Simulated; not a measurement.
# AlBrH₃OSi radical: single points with varied inputs, part 2 of 2

Gaussian basis; the settings change from run to run.

### 7 PBE0/STO-3G

This run has restricted open-shell orbitals, atoms shaken by 0.03 Å, high accuracy.

Contents of in.yaml:

```yaml
crystal:
  periodic: [false, false, false]
  atoms:
    - {symbol: Si, position_ang: [0.223329, 1.121806, 0.078856]}
    - {symbol: O, position_ang: [0.182399, -0.491166, 0.360018]}
    - {symbol: Al, position_ang: [0.013571, -2.149688, 0.621784]}
    - {symbol: Br, position_ang: [-1.094756, -3.384791, -0.990298]}
    - {symbol: H, position_ang: [-0.569946, 1.387080, -1.178863]}
    - {symbol: H, position_ang: [-0.438472, 1.866557, 1.146034]}
    - {symbol: H, position_ang: [1.656643, 1.501359, -0.079218]}
basis:
  gaussian: {orbitals: STO-3G}
magnetization: {spin_polarized: false, initial_magnetization: 1}
hamiltonian: {xc: {name: PBE0}}
accuracy: high
output: {forces: true}
```

Started as:

```console
> dft run in.yaml --threads 4 --pin off --events-out ev --progress --plain --max-ram 10444MiB
```

Output (excerpt; [...] marks lines left out):

```text
Functional definition: PBE0
  name "PBE0"
  cite "Adamo & Barone, J. Chem. Phys. 110, 6158 (1999) doi:10.1063/1.478522"
  cite "Perdew, Burke & Ernzerhof, Phys. Rev. Lett. 77, 3865 (1996) doi:10.1103/PhysRevLett.77.3865"
  parent pbe
[...]
734 factors; integrals over basis functions are off by at most 4.1e-8 eV
[...]
mean field -85638.60146622 eV, -3147.1605559548 hartree, gradient 7.0e-8 eV, S^2 0.750000; 0 other end points of the search recorded, 0 dependent functions left out
[...]
reference -85638.60146799 eV, -3147.1605560197 hartree; 37, 36 occupied and 7, 8 virtual orbitals, 734 factors
Total energy: -85638.60146799 eV, -3147.1605560197 hartree
Atom 0 at     0.223329     1.121806     0.078856 Å, force    -0.184218     0.039221    -1.232460 eV/Å
Atom 1 at     0.182399    -0.491166     0.360018 Å, force    -0.320536    -2.215359     0.313993 eV/Å
Atom 2 at     0.013571    -2.149688     0.621784 Å, force    -0.182990     1.423077    -0.757969 eV/Å
Atom 3 at    -1.094756    -3.384791    -0.990298 Å, force     0.488014     0.710387     0.646915 eV/Å
Atom 4 at    -0.569946     1.387080    -1.178863 Å, force     0.881434     0.009833     1.007742 eV/Å
Atom 5 at    -0.438472     1.866557     1.146034 Å, force     0.320417    -0.054119    -0.074111 eV/Å
Atom 6 at     1.656643     1.501359    -0.079218 Å, force    -1.002120     0.086960     0.095890 eV/Å
Dipole moment:     0.359573     0.278381     0.582578 e Å
```

It took 2.2 s on 4 threads of Arm Neoverse V1, shared host.

Largest force 2.260 eV/Å, dipole 3.55 D.

### 8 PBE/6-31G*

Options: coordinates scaled by 1.25.

Contents of in.yaml:

```yaml
crystal:
  periodic: [false, false, false]
  atoms:
    - {symbol: Si, position_ang: [0.274668, 1.392159, 0.083937]}
    - {symbol: O, position_ang: [0.206006, -0.609035, 0.464340]}
    - {symbol: Al, position_ang: [0.053446, -2.683335, 0.710467]}
    - {symbol: Br, position_ang: [-1.352576, -4.220080, -1.226027]}
    - {symbol: H, position_ang: [-0.634923, 1.778620, -1.488724]}
    - {symbol: H, position_ang: [-0.513091, 2.321717, 1.486059]}
    - {symbol: H, position_ang: [2.042969, 1.934957, -0.086928]}
basis:
  gaussian: {orbitals: "6-31G*"}
magnetization: {spin_polarized: true, initial_magnetization: 1}
hamiltonian: {xc: {name: PBE}}
output: {forces: true}
```

The command is unchanged.

Output (excerpt; [...] marks lines left out):

```text
Functional definition: PBE
  name "PBE"
  cite "Perdew, Burke & Ernzerhof, Phys. Rev. Lett. 77, 3865 (1996) doi:10.1103/PhysRevLett.77.3865"
  parent pbe
[...]
1031 factors; their error is unknown
[...]
mean field -86584.89818292 eV, -3181.9363188703 hartree, gradient 2.5e-5 eV, S^2 0.755896; 6 other end points of the search recorded, 0 dependent functions left out
[...]
reference -86584.89822696 eV, -3181.9363204889 hartree; 37, 36 occupied and 57, 58 virtual orbitals, 1031 factors
Total energy: -86584.89822696 eV, -3181.9363204889 hartree
Atom 0 at     0.274668     1.392159     0.083937 Å, force     0.005954    -1.410746     0.347231 eV/Å
Atom 1 at     0.206006    -0.609035     0.464340 Å, force    -0.164459     0.454031    -0.393784 eV/Å
Atom 2 at     0.053446    -2.683335     0.710467 Å, force    -0.625083     3.060221    -1.763591 eV/Å
Atom 3 at    -1.352576    -4.220080    -1.226027 Å, force     0.908926     0.948964     1.263114 eV/Å
Atom 4 at    -0.634923     1.778620    -1.488724 Å, force     1.395802    -0.672762     2.433039 eV/Å
Atom 5 at    -0.513091     2.321717     1.486059 Å, force     1.214635    -1.489601    -2.158342 eV/Å
Atom 6 at     2.042969     1.934957    -0.086928 Å, force    -2.735776    -0.890107     0.272333 eV/Å
Dipole moment:     0.322103     0.276372     0.460471 e Å
```

Run time: 3 s. Hardware: 4 threads of Arm Neoverse V1, shared host.

Largest force 3.587 eV/Å, dipole 3.01 D, ⟨S²⟩ 0.756.

### 9 SVWN5/aug-pcseg-2

Contents of in.yaml:

```yaml
crystal:
  periodic: [false, false, false]
  atoms:
    - {symbol: Si, position_ang: [0.219735, 1.113727, 0.067150]}
    - {symbol: O, position_ang: [0.164805, -0.487228, 0.371472]}
    - {symbol: Al, position_ang: [0.042756, -2.146668, 0.568374]}
    - {symbol: Br, position_ang: [-1.082061, -3.376064, -0.980821]}
    - {symbol: H, position_ang: [-0.507939, 1.422896, -1.190979]}
    - {symbol: H, position_ang: [-0.410472, 1.857374, 1.188847]}
    - {symbol: H, position_ang: [1.634375, 1.547965, -0.069543]}
basis:
  gaussian: {orbitals: aug-pcseg-2}
magnetization: {spin_polarized: true, initial_magnetization: 1}
hamiltonian: {xc: {name: SVWN5}}
output: {forces: true}
```

Same command.

Output (excerpt; [...] marks lines left out):

```text
Functional definition: SVWN5
  name "SVWN5"
  cite "Dirac, Proc. Camb. Phil. Soc. 26, 376 (1930) doi:10.1017/S0305004100016108"
  cite "Slater, Phys. Rev. 81, 385 (1951) doi:10.1103/PhysRev.81.385"
  cite "Vosko, Wilk & Nusair, Can. J. Phys. 58, 1200 (1980) doi:10.1139/p80-159"
[...]
1450 factors; their error is unknown
[...]
mean field -86452.02386340 eV, -3177.0532776934 hartree, gradient 3.1e-5 eV, S^2 0.751381; 0 other end points of the search recorded, 0 dependent functions left out
[...]
reference -86452.02393483 eV, -3177.0532803185 hartree; 37, 36 occupied and 237, 238 virtual orbitals, 1450 factors
Total energy: -86452.02393483 eV, -3177.0532803185 hartree
Atom 0 at     0.219735     1.113727     0.067150 Å, force     0.002145    -0.093004     0.027330 eV/Å
Atom 1 at     0.164805    -0.487228     0.371472 Å, force    -0.011198    -0.124126     0.009985 eV/Å
Atom 2 at     0.042756    -2.146668     0.568374 Å, force    -0.059191     0.016341    -0.099930 eV/Å
Atom 3 at    -1.082061    -3.376064    -0.980821 Å, force     0.065782     0.068988     0.091323 eV/Å
Atom 4 at    -0.507939     1.422896    -1.190979 Å, force    -0.080623     0.023670    -0.137421 eV/Å
Atom 5 at    -0.410472     1.857374     1.188847 Å, force    -0.067222     0.070391     0.121559 eV/Å
Atom 6 at     1.634375     1.547965    -0.069543 Å, force     0.150307     0.037738    -0.012845 eV/Å
Dipole moment:     0.143544     0.065885     0.218846 e Å
```

It took 3.8 s on 4 threads of Arm Neoverse V1, shared host; peak memory 0.5 GiB.

Largest force 0.161 eV/Å, dipole 1.30 D, ⟨S²⟩ 0.751.

### 10 PBE/6-31G*

Set apart from the defaults: relativity set to none.

Edit in.yaml of step 9 so:

```diff
@@ -11,5 +11,4 @@
 basis:
-  gaussian: {orbitals: aug-pcseg-2}
+  gaussian: {orbitals: "6-31G*"}
 magnetization: {spin_polarized: true, initial_magnetization: 1}
-hamiltonian: {xc: {name: SVWN5}}
-output: {forces: true}
+hamiltonian: {xc: {name: PBE}, pseudopotentials: {relativity: none}}
```

Same command.

Output:

```text
Functional definition: PBE
  name "PBE"
  cite "Perdew, Burke & Ernzerhof, Phys. Rev. Lett. 77, 3865 (1996) doi:10.1103/PhysRevLett.77.3865"
  parent pbe
  parameter kappa = 0.804
  parameter beta = 0.06672455060314922
  exchange = pbe_x(kappa = kappa, mu = beta*pi^2/3)
  correlation = pbe_c(beta = beta)
1031 factors; their error is unknown
mean field evaluation 1: about -86582.6481 eV, gradient 4.5e1 eV
mean field evaluation 2: about -86486.6807 eV, gradient 1.3e2 eV
mean field evaluation 4: about -86589.4596 eV, gradient 1.1e1 eV
mean field evaluation 8: about -86590.0404 eV, gradient 2.1e-1 eV
mean field evaluation 16: about -86589.9894 eV, gradient 3.7e-5 eV
mean field -86589.98943222 eV, -3182.1234188311 hartree, gradient 3.7e-5 eV, S^2 0.752021; 0 other end points of the search recorded, 0 dependent functions left out
reference -86589.98947291 eV, -3182.1234203266 hartree; 37, 36 occupied and 57, 58 virtual orbitals, 1031 factors
Total energy: -86589.98947291 eV, -3182.1234203266 hartree
```

Wall time 1.2 s (4 threads of Arm Neoverse V1, shared host).

⟨S²⟩ 0.752.

### 11 All runs side by side

| level | charge | multiplicity | geometry | functions | energy (eV) | time |
| --- | --- | --- | --- | --- | --- | --- |
| r2SCAN/def2-SVP | 0 | 4 | relaxed | 97 | -86597.136 | 54 s |
| CAM-B3LYP/x2c-TZVPPall | 0 | 2 | relaxed | 205 | -87529.513 | 22 s |
| HF/cc-pVDZ | 0 | 4 | relaxed | 92 | -86526.120 | 8.5 s |
| B2PLYP/def2-SVP | 0 | 2 | shaken | 97 | -86585.782 | 6 s |
| LC-wPBE/6-31G* | 0 | 2 | relaxed | 94 | -86594.632 | 2.2 s |
| PBE0/STO-3G | 0 | 2 | shaken | 44 | -85638.601 | 2.2 s |
| PBE/6-31G* | 0 | 2 | scaled | 94 | -86584.898 | 3 s |
| SVWN5/aug-pcseg-2 | 0 | 2 | relaxed | 274 | -86452.024 | 3.8 s |
| PBE/6-31G* | 0 | 2 | relaxed | 94 | -86589.989 | 1.2 s |

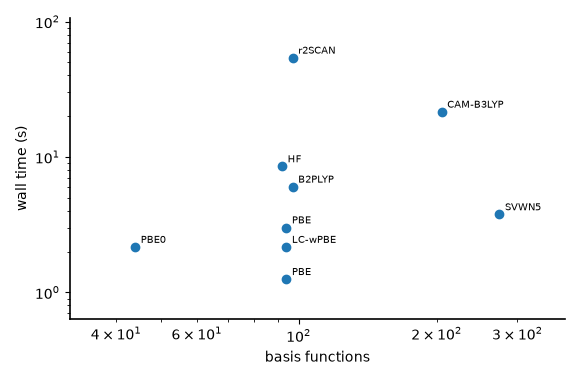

Wall time against the number of basis functions (shared host).

### 12 Summary of results

This closing draws on all 2 parts.

| quantity | value |
| --- | --- |
| runs | 9 |
| quickest | PBE/6-31G*, 1.2 s |
| slowest | r2SCAN/def2-SVP, 54 s |
| spread of total energies, same state and geometry | 1077.5 eV |
| dipole, same state and geometry | 1.30 to 1.87 D |

**Reading.** Run time spans a factor of 43, from PBE/6-31G* to r2SCAN/def2-SVP. The jobs differ in tasks and options as well as level. Total energies at one charge and spin differ by 1077 eV between levels, so only differences within one level mean anything. Some of these runs are scalar-relativistic and others not, which shifts the totals of all-electron atoms past neon by several eV an atom and more; core potentials, where a basis has them, take the core out of the total altogether. At the PBE0-D4/def2-TZVP geometry and in the same state, the sound runs without point charges leave forces up to 0.54 eV/Å (LC-wPBE/6-31G*), against 3.6 eV/Å where the atoms were moved. At that geometry and state the dipole changes by 44 % between the lowest and highest value.
